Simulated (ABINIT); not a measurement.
## AgBr (Fm-3m): G0W0 in ABINIT against the bands in the self-energy

Aim: move the bands in the self-energy of a G0W0 run on AgBr (Fm-3m) over a wide range.

Program: ABINIT 10.8.3. Level of theory: PBE and many-body steps on it, plane waves. Results are calculated unless marked as measured.

The database entry behind the starting cell differs from later determinations by our own check (about 0.6 % short of the room-temperature cell), so it need not match the best structure at ambient conditions.

### 1. The starting structure

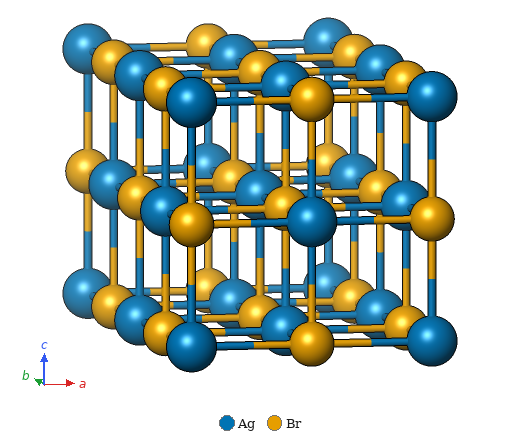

Start, viewed slightly off an axis; silver blue, bromine orange. 1×2×1 cells are drawn. This picture shows the conventional cell, with its axes. Some periodic images of atoms are drawn too.

The cell and positions come from the Crystallography Open Database and are kept as given unless a step says otherwise.

### 2. Screening, 4×4×4 mesh, 316 bands, screening to 272.1 eV

This step: ABINIT 10.8.3; RPA screening on PBE, plane waves, norm-conserving pseudopotentials.

The RPA dielectric matrix is built and inverted for each q.

Input file run.abi:

```
acell 3*1.0 Angstrom
rprim 
  -0.000000000000 2.870150000000 2.870150000000
  2.870150000000 0.000000000000 2.870150000000
  2.870150000000 2.870150000000 0.000000000000
ntypat 2
znucl 47 35
natom 2
typat 1 2
xred 
  0.000000000000 0.000000000000 0.000000000000
  0.500000000000 0.500000000000 0.500000000000
pp_dirpath "pseudos"
pseudos "Ag.upf, Br.upf"
ecut 37
ngkpt 4 4 4
nshiftk 1
shiftk 0 0 0
kptopt 1
chksymbreak 0
istwfk *1
occopt 1
irdwfk 1
optdriver 3
nband 316
ecuteps 10
inclvkb 2
awtr 1
symchi 1
indata_prefix "in"
outdata_prefix "out"
tmpdata_prefix "tmp"
```

Started as:

```sh
$ OMP_NUM_THREADS=1 mpirun -n 8 abinit run.abi > log
```

What it wrote:

```text
.Version 10.8.3 of ABINIT. v10.8.2 released Aug 2026.

 Symmetries : space group Fm -3 m (#225); Bravais cF (face-center cubic)
[... echo of the input left out ...]
== DATASET  1 ==================================================================
-   mpi_nproc: 8, omp_nthreads: 1 (-1 if OMP is not activated)

--- !DatasetInfo
iteration_state: {dtset: 1, }
dimensions: {natom: 2, nkpt: 8, mband: 316, nsppol: 1, nspinor: 1, nspden: 1, mpw: 3479, }
cutoff_energies: {ecut:  37.0, pawecutdg:  -1.0, }
electrons: {nelect:   2.60000000E+01, charge:   0.00000000E+00, occopt:   1.00000000E+00, tsmear:   1.00000000E-02, }

 SCREENING: Calculation of the susceptibility and dielectric matrices

 Based on a program developped by R.W. Godby, V. Olevano, G. Onida, and L. Reining.
 Incorporated in ABINIT by V. Olevano, G.-M. Rignanese, and M. Torrent.
.Using double precision arithmetic ; gwpc =  8

[... cell and pseudopotentials left out ...]
--------------------------------------------------------------------------------

 ==== K-mesh for the wavefunctions ====
 Number of points in the irreducible wedge :     8
[... list of points left out ...]
 Together with 48 symmetry operations and time-reversal symmetry
 yields    64 points in the full Brillouin Zone.

 ==== Q-mesh for the screening function ====
 Number of points in the irreducible wedge :     8
[... list of points left out ...]
 Together with 48 symmetry operations and time-reversal symmetry
 yields    64 points in the full Brillouin Zone.

 setmesh: FFT mesh size selected  =    32x   32x   32
          total number of points  =        32768

 vcoul_init : cutoff-mode = AUXILIARY_FUNCTION
 q-points for optical limit:   1
     1)      0.000010    0.000020    0.000030

- screening: taking advantage of time-reversal symmetry
- Maximum band index for partially occupied states nbvw = 13
- Remaining bands to be divided among processors   nbcw = 303
- Number of bands treated by each node ~37

 Number of electrons calculated from density =   26.0000; Expected =   26.0000
 average of density, n =  0.081477
 r_s =    1.4310
 omega_plasma =   27.5342 [eV]

 calculating chi0 at frequencies [eV] :
  1    0.000000E+00    0.000000E+00
  2    0.000000E+00    2.753418E+01

--------------------------------------------------------------------------------
  q-point number  1        q = ( 0.000000, 0.000000, 0.000000) [r.l.u.]
--------------------------------------------------------------------------------
[... chi0 elements left out ...]
 For q-point:  0.000010 0.000020 0.000030
  dielectric constant =   6.8065
  dielectric constant without local fields =   7.3727

  Average fulfillment of the sum rule on Im[epsilon] for q-point    1 :     91.36  [%]
[... wings left out ...]
  q-point number  2        q = ( 0.250000, 0.000000, 0.000000) [r.l.u.]
--------------------------------------------------------------------------------
[... chi0 elements left out ...]
  Average fulfillment of the sum rule on Im[epsilon] for q-point    2 :     96.69  [%]

 [... 6 further q-points ...]
```

It took 73 s on 8 MPI ranks of AMD EPYC 7R43, shared host; peak memory 2.8 GiB.

This step gave:

```yaml
eps_infinity_with_local_fields_on_this_mesh_along_the_program_s_q_direction: 6.806
the_same_without_local_fields: 7.373
plasma_frequency: 27.53 eV
plane_waves_in_the_screening_matrix: 531
```

Local fields lower ε∞ by 8 %. On a Γ-centred mesh this coarse the value itself is usually too large, while a short band sum pulls it down.

### 3. 21 bands

This step: G0W0 on PBE, plane waves, norm-conserving pseudopotentials.

run.abi: that of step 2 with these lines changed.

```diff
@@ -23,8 +23,17 @@
 irdwfk 1
-optdriver 3
-nband 316
+optdriver 4
+nband 21
+gwcalctyp 0
+ecutsigx 37
+symsigma 1
+nkptgw 2
+kptgw 
+  0.5000000000 0.0000000000 0.0000000000
+  0.0000000000 0.0000000000 0.0000000000
+bdgw 
+  12 15
+  11 17
 ecuteps 10
-inclvkb 2
-awtr 1
-symchi 1
+irdscr 1
+ppmodel 1
 indata_prefix "in"
```

What it wrote:

```text
.Version 10.8.3 of ABINIT. v10.8.2 released Aug 2026.

 Symmetries : space group Fm -3 m (#225); Bravais cF (face-center cubic)
[... echo of the input left out ...]
== DATASET  1 ==================================================================
-   mpi_nproc: 8, omp_nthreads: 1 (-1 if OMP is not activated)

--- !DatasetInfo
iteration_state: {dtset: 1, }
dimensions: {natom: 2, nkpt: 8, mband: 21, nsppol: 1, nspinor: 1, nspden: 1, mpw: 3479, }
cutoff_energies: {ecut:  37.0, pawecutdg:  -1.0, }
electrons: {nelect:   2.60000000E+01, charge:   0.00000000E+00, occopt:   1.00000000E+00, tsmear:   1.00000000E-02, }

 SIGMA: Calculation of the GW corrections

 Based on a program developped by R.W. Godby, V. Olevano, G. Onida, and L. Reining.
 Incorporated in ABINIT by V. Olevano, G.-M. Rignanese, and M. Torrent.
.Using double precision arithmetic ; gwpc =  8

[... cell and pseudopotentials left out ...]
--------------------------------------------------------------------------------

 ==== K-mesh for the wavefunctions ====
 Number of points in the irreducible wedge :     8
[... list of points left out ...]
 Together with 48 symmetry operations and time-reversal symmetry
 yields    64 points in the full Brillouin Zone.

 ==== Q-mesh for screening function ====
 Number of points in the irreducible wedge :     8
[... list of points left out ...]
 Together with 48 symmetry operations and time-reversal symmetry
 yields    64 points in the full Brillouin Zone.

 vcoul_init : cutoff-mode = AUXILIARY_FUNCTION
 q-points for optical limit:   1
     1)      0.000010    0.000020    0.000030
 setmesh: FFT mesh size selected  =    45x   45x   45
          total number of points  =        91125

 Number of electrons calculated from density =   26.0000; Expected =   26.0000
 average of density, n =  0.081477
 r_s =    1.4310
 omega_plasma =   27.5342 [eV]

 === KS Band Gaps ===
  >>>> For spin  1
   Minimum direct gap =   2.6040 [eV], located at k-point      :   0.0000  0.0000  0.0000
   Fundamental gap    =   0.6721 [eV], Top of valence bands at :   0.5000  0.0000  0.0000
                                       Bottom of conduction at :   0.0000  0.0000  0.0000
 SIGMA fundamental parameters:
 PLASMON POLE MODEL  1
 number of plane-waves for SigmaX                 3479
 number of plane-waves for SigmaC and W            531
 number of plane-waves for wavefunctions          3479
 number of bands                                    21
 number of independent spin polarizations            1
 number of spinorial components                      1
 number of k-points in IBZ                           8
 number of q-points in IBZ                           8
 number of symmetry operations                      48
 number of k-points in BZ                           64
 number of q-points in BZ                           64
 number of frequencies for dSigma/dE                 9
 frequency step for dSigma/dE [eV]                0.25
 number of omega for Sigma on real axis              0
 max omega for Sigma on real axis  [eV]           0.00
 zcut for avoiding poles [eV]                     0.10

 EPSILON^-1 parameters (SCR file):
 dimension of the eps^-1 matrix on file            531
 dimension of the eps^-1 matrix used               531
 number of plane-waves for wavefunctions          3479
 number of bands                                   316
 number of q-points in IBZ                           8
 number of frequencies                               2
 number of real frequencies                          1
 number of imag frequencies                          1

 matrix elements of self-energy operator (all in [eV])

 Perturbative Calculation

--- !SelfEnergy_ee
iteration_state: {dtset: 1, }
kpoint     : [   0.500,    0.000,    0.000, ]
spin       : 1
KS_gap     :    3.739
QP_gap     :    4.216
Delta_QP_KS:    0.477
data: !SigmaeeData |
     Band     E0 <VxcDFT>   SigX SigC(E0)      Z dSigC/dE  Sig(E)    E-E0       E
       12   4.902 -19.825 -24.070   4.948   0.811  -0.233 -19.255   0.570   5.472
       13   4.902 -19.825 -24.070   4.948   0.811  -0.233 -19.255   0.570   5.472
       14   8.640  -8.808  -4.761  -2.810   0.847  -0.180  -7.761   1.047   9.688
       15  11.496 -13.328  -7.291  -3.111   0.822  -0.217 -10.923   2.405  13.901

--- !SelfEnergy_ee
iteration_state: {dtset: 1, }
kpoint     : [   0.000,    0.000,    0.000, ]
spin       : 1
KS_gap     :    2.604
QP_gap     :    3.583
Delta_QP_KS:    0.979
data: !SigmaeeData |
     Band     E0 <VxcDFT>   SigX SigC(E0)      Z dSigC/dE  Sig(E)    E-E0       E
       11   2.970 -13.222 -16.694   3.792   0.812  -0.232 -12.962   0.259   3.229
       12   2.970 -13.222 -16.694   3.792   0.812  -0.232 -12.962   0.259   3.229
       13   2.970 -13.222 -16.694   3.792   0.812  -0.232 -12.962   0.259   3.229
       14   5.574 -10.605  -6.493  -2.635   0.839  -0.192  -9.366   1.239   6.812
       15  14.829 -11.431  -6.553  -2.636   0.845  -0.184  -9.537   1.894  16.722
       16  14.829 -11.431  -6.553  -2.636   0.845  -0.184  -9.537   1.894  16.722
       17  14.829 -11.431  -6.553  -2.636   0.845  -0.184  -9.537   1.894  16.722

== END DATASET(S) ==============================================================
================================================================================

 -outvars: echo values of variables after computation  --------
           etotal      0.0000000000E+00
            nband          21
             nkpt           8
          spgroup         225
 [... the other variables as echoed above ...]

 Calculation completed.
```

It took 9.1 s on 8 MPI ranks; peak memory 2.3 GiB.

This step gave:

```yaml
g0w0_gap_on_the_points_computed: 1.340 eV
starting_gap_on_the_mesh: 0.6721 eV
k_of_the_valence_top: 0.5, 0, 0
k_of_the_conduction_bottom: 0, 0, 0
z_at_the_valence_top: 0.811
z_at_the_conduction_bottom: 0.839
least_direct_g0w0_gap_on_the_computed_points: 3.583 eV
```

### 4. 22 bands

run.abi: that of step 3 with these lines changed.

```diff
@@ -24,3 +24,3 @@
 optdriver 4
-nband 21
+nband 22
 gwcalctyp 0
```

What it wrote:

```text
.Version 10.8.3 of ABINIT. v10.8.2 released Aug 2026.

 Symmetries : space group Fm -3 m (#225); Bravais cF (face-center cubic)
[... echo of the input left out ...]
== DATASET  1 ==================================================================
-   mpi_nproc: 8, omp_nthreads: 1 (-1 if OMP is not activated)

--- !DatasetInfo
iteration_state: {dtset: 1, }
dimensions: {natom: 2, nkpt: 8, mband: 22, nsppol: 1, nspinor: 1, nspden: 1, mpw: 3479, }
cutoff_energies: {ecut:  37.0, pawecutdg:  -1.0, }
electrons: {nelect:   2.60000000E+01, charge:   0.00000000E+00, occopt:   1.00000000E+00, tsmear:   1.00000000E-02, }

 SIGMA: Calculation of the GW corrections

 Based on a program developped by R.W. Godby, V. Olevano, G. Onida, and L. Reining.
 Incorporated in ABINIT by V. Olevano, G.-M. Rignanese, and M. Torrent.
.Using double precision arithmetic ; gwpc =  8

[... cell and pseudopotentials left out ...]
--------------------------------------------------------------------------------

 ==== K-mesh for the wavefunctions ====
 Number of points in the irreducible wedge :     8
[... list of points left out ...]
 Together with 48 symmetry operations and time-reversal symmetry
 yields    64 points in the full Brillouin Zone.

 ==== Q-mesh for screening function ====
 Number of points in the irreducible wedge :     8
[... list of points left out ...]
 Together with 48 symmetry operations and time-reversal symmetry
 yields    64 points in the full Brillouin Zone.

 vcoul_init : cutoff-mode = AUXILIARY_FUNCTION
 q-points for optical limit:   1
     1)      0.000010    0.000020    0.000030
 setmesh: FFT mesh size selected  =    45x   45x   45
          total number of points  =        91125

 Number of electrons calculated from density =   26.0000; Expected =   26.0000
[...]
number of omega for Sigma on real axis              0
 max omega for Sigma on real axis  [eV]           0.00
 zcut for avoiding poles [eV]                     0.10

 EPSILON^-1 parameters (SCR file):
 dimension of the eps^-1 matrix on file            531
 dimension of the eps^-1 matrix used               531
 number of plane-waves for wavefunctions          3479
 number of bands                                   316
 number of q-points in IBZ                           8
 number of frequencies                               2
 number of real frequencies                          1
 number of imag frequencies                          1

 matrix elements of self-energy operator (all in [eV])

 Perturbative Calculation

--- !SelfEnergy_ee
iteration_state: {dtset: 1, }
kpoint     : [   0.500,    0.000,    0.000, ]
spin       : 1
KS_gap     :    3.739
QP_gap     :    4.204
Delta_QP_KS:    0.465
data: !SigmaeeData |
     Band     E0 <VxcDFT>   SigX SigC(E0)      Z dSigC/dE  Sig(E)    E-E0       E
       12   4.902 -19.825 -24.070   4.863   0.810  -0.235 -19.325   0.501   5.402
       13   4.902 -19.825 -24.070   4.863   0.810  -0.235 -19.325   0.501   5.402
       14   8.640  -8.808  -4.761  -2.904   0.846  -0.183  -7.842   0.966   9.607
[...]
--- !SelfEnergy_ee
iteration_state: {dtset: 1, }
kpoint     : [   0.000,    0.000,    0.000, ]
spin       : 1
KS_gap     :    2.604
QP_gap     :    3.591
Delta_QP_KS:    0.987
data: !SigmaeeData |
     Band     E0 <VxcDFT>   SigX SigC(E0)      Z dSigC/dE  Sig(E)    E-E0       E
[...]
16  14.829 -11.431  -6.553  -2.800   0.841  -0.189  -9.684   1.747  16.575
       17  14.829 -11.431  -6.553  -2.800   0.841  -0.189  -9.684   1.747  16.575

== END DATASET(S) ==============================================================
================================================================================

 -outvars: echo values of variables after computation  --------
           etotal      0.0000000000E+00
            nband          22
             nkpt           8
          spgroup         225
 [... the other variables as echoed above ...]

 Calculation completed.
```

Run time: 8.8 s. Hardware: 8 MPI ranks; peak memory 2.3 GiB.

This step gave:

```yaml
g0w0_gap_on_the_points_computed: 1.353 eV
starting_gap_on_the_mesh: 0.6721 eV
k_of_the_valence_top: 0.5, 0, 0
k_of_the_conduction_bottom: 0, 0, 0
z_at_the_valence_top: 0.81
z_at_the_conduction_bottom: 0.838
least_direct_g0w0_gap_on_the_computed_points: 3.591 eV
```

### 5. 40 bands

run.abi: that of step 4 with these lines changed.

```diff
@@ -24,3 +24,3 @@
 optdriver 4
-nband 22
+nband 40
 gwcalctyp 0
```

What it wrote:

```text
.Version 10.8.3 of ABINIT. v10.8.2 released Aug 2026.

 Symmetries : space group Fm -3 m (#225); Bravais cF (face-center cubic)
[... echo of the input left out ...]
== DATASET  1 ==================================================================
-   mpi_nproc: 8, omp_nthreads: 1 (-1 if OMP is not activated)

--- !DatasetInfo
iteration_state: {dtset: 1, }
dimensions: {natom: 2, nkpt: 8, mband: 40, nsppol: 1, nspinor: 1, nspden: 1, mpw: 3479, }
cutoff_energies: {ecut:  37.0, pawecutdg:  -1.0, }
electrons: {nelect:   2.60000000E+01, charge:   0.00000000E+00, occopt:   1.00000000E+00, tsmear:   1.00000000E-02, }

 SIGMA: Calculation of the GW corrections

 Based on a program developped by R.W. Godby, V. Olevano, G. Onida, and L. Reining.
 Incorporated in ABINIT by V. Olevano, G.-M. Rignanese, and M. Torrent.
.Using double precision arithmetic ; gwpc =  8

[... cell and pseudopotentials left out ...]
--------------------------------------------------------------------------------

 ==== K-mesh for the wavefunctions ====
 Number of points in the irreducible wedge :     8
[... list of points left out ...]
 Together with 48 symmetry operations and time-reversal symmetry
 yields    64 points in the full Brillouin Zone.

 ==== Q-mesh for screening function ====
 Number of points in the irreducible wedge :     8
[... list of points left out ...]
 Together with 48 symmetry operations and time-reversal symmetry
 yields    64 points in the full Brillouin Zone.

 vcoul_init : cutoff-mode = AUXILIARY_FUNCTION
 q-points for optical limit:   1
     1)      0.000010    0.000020    0.000030
 setmesh: FFT mesh size selected  =    45x   45x   45
          total number of points  =        91125

 Number of electrons calculated from density =   26.0000; Expected =   26.0000
[...]
number of omega for Sigma on real axis              0
 max omega for Sigma on real axis  [eV]           0.00
 zcut for avoiding poles [eV]                     0.10

 EPSILON^-1 parameters (SCR file):
 dimension of the eps^-1 matrix on file            531
 dimension of the eps^-1 matrix used               531
 number of plane-waves for wavefunctions          3479
 number of bands                                   316
 number of q-points in IBZ                           8
 number of frequencies                               2
 number of real frequencies                          1
 number of imag frequencies                          1

 matrix elements of self-energy operator (all in [eV])

 Perturbative Calculation

--- !SelfEnergy_ee
iteration_state: {dtset: 1, }
kpoint     : [   0.500,    0.000,    0.000, ]
spin       : 1
KS_gap     :    3.739
QP_gap     :    4.159
Delta_QP_KS:    0.420
data: !SigmaeeData |
     Band     E0 <VxcDFT>   SigX SigC(E0)      Z dSigC/dE  Sig(E)    E-E0       E
       12   4.902 -19.825 -24.070   4.224   0.802  -0.246 -19.842  -0.016   4.885
       13   4.902 -19.825 -24.070   4.224   0.802  -0.246 -19.842  -0.016   4.885
       14   8.640  -8.808  -4.761  -3.563   0.835  -0.197  -8.404   0.404   9.044
[...]
--- !SelfEnergy_ee
iteration_state: {dtset: 1, }
kpoint     : [   0.000,    0.000,    0.000, ]
spin       : 1
KS_gap     :    2.604
QP_gap     :    3.697
Delta_QP_KS:    1.093
data: !SigmaeeData |
     Band     E0 <VxcDFT>   SigX SigC(E0)      Z dSigC/dE  Sig(E)    E-E0       E
[...]
16  14.829 -11.431  -6.553  -3.764   0.824  -0.213 -10.514   0.917  15.746
       17  14.829 -11.431  -6.553  -3.764   0.824  -0.213 -10.514   0.917  15.746

== END DATASET(S) ==============================================================
================================================================================

 -outvars: echo values of variables after computation  --------
           etotal      0.0000000000E+00
            nband          40
             nkpt           8
          spgroup         225
 [... the other variables as echoed above ...]

 Calculation completed.
```

Run time: 14 s. Hardware: 8 MPI ranks; peak memory 2.3 GiB; 1.8 min of CPU time.

Numbers from this step:

```yaml
g0w0_gap_on_the_points_computed: 1.339 eV
starting_gap_on_the_mesh: 0.6721 eV
k_of_the_valence_top: 0.5, 0, 0
k_of_the_conduction_bottom: 0, 0, 0
z_at_the_valence_top: 0.802
z_at_the_conduction_bottom: 0.829
least_direct_g0w0_gap_on_the_computed_points: 3.697 eV
```

(Part 1 of 2 ends here.)

[Paths, hosts, dates, memory and timing lines, banners, echoed tables and standing remarks are left out of the program output.]

[Logs are printed without paths, hosts, clocks, repeated set-up lines and the standing remarks that a program may print on its own settings, such as how far it seeks lower states.]

[Runs of the session that timed out or met a known fault of the program may be left out.]

[Hosts, paths, dates, database ids (printed as entryN), source tags and the programs' standing remarks are cut or masked in the printed files.]

[G0W0 gaps are taken among the corrected bands and points alone; a level outside them can change the order at an edge.]

[Where the unnamed code stands beside ABINIT at settings called matched, ABINIT's density can come from a denser mesh and the files from another edition; pairs whose starting gaps differed by over 0.03 eV were left out, so agreement reads better than it is.]
